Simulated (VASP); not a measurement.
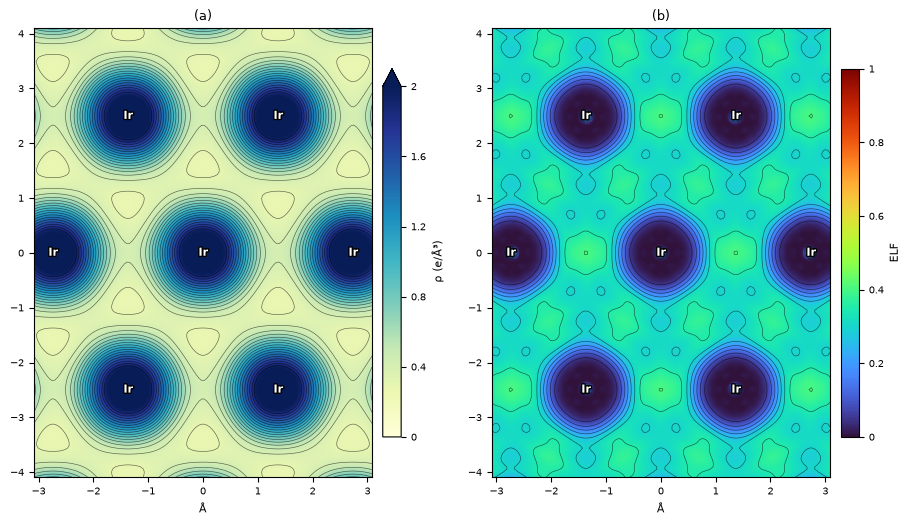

Ir. (a) valence electron density; (b) ELF on the (011̄) plane of the conventional cell.

Space group R-3m; changed on purpose from its base cell (strained and moved within a subgroup); computed pressure about −15 GPa in this cell.

The calculation used VASP, Kohn-Sham DFT of a periodic cell, PBE, VASP PAW PBE potentials, recommended.

In a PAW calculation such maps are meaningful between the atoms, not at the nuclei.

The calculation's input:

```
SYSTEM = Ir
PREC = Accurate
ENCUT = 520
EDIFF = 1E-6
ISMEAR = 0
SIGMA = 0.1
LREAL = .False.
LASPH = .True.
NELM = 100
ALGO = Fast
ISIF = 2
LWAVE = .False.
LCHARG = .True.
GGA = PE
LELF = .True.
LVHAR = .True.
NBANDS = 10
ISYM = 0
```

Command:

```sh
cat potpaw_PBE.64/Ir/POTCAR > POTCAR
mpirun -np 1 vasp_std > vasp.out
```

Below, planes, directions and counts refer to the conventional cell (a = 2.74 Å, b = 2.74 Å, c = 7.10 Å, α = 90.00°, β = 90.00°, γ = 120.00°).

Question: Read the bonding off the picture.

Answer:
- The section cuts through Ir sites.
- Ir–Ir (2.74 Å): ρ is about 0.41 e/Å³ halfway; the ELF is about 0.40 at the midpoint.
- Ir–Ir (2.85 Å): ρ at the midpoint is about 0.35 e/Å³; the ELF is about 0.40 at the midpoint.
- Between the atoms the lowest density in this plane is 0.27 e/Å³.

Run time: the PBE single point behind this needed 8.6 min (wall time) on one MPI rank of AMD EPYC 7R43 (Zen 3). The host was shared with other jobs, which can slow a run.
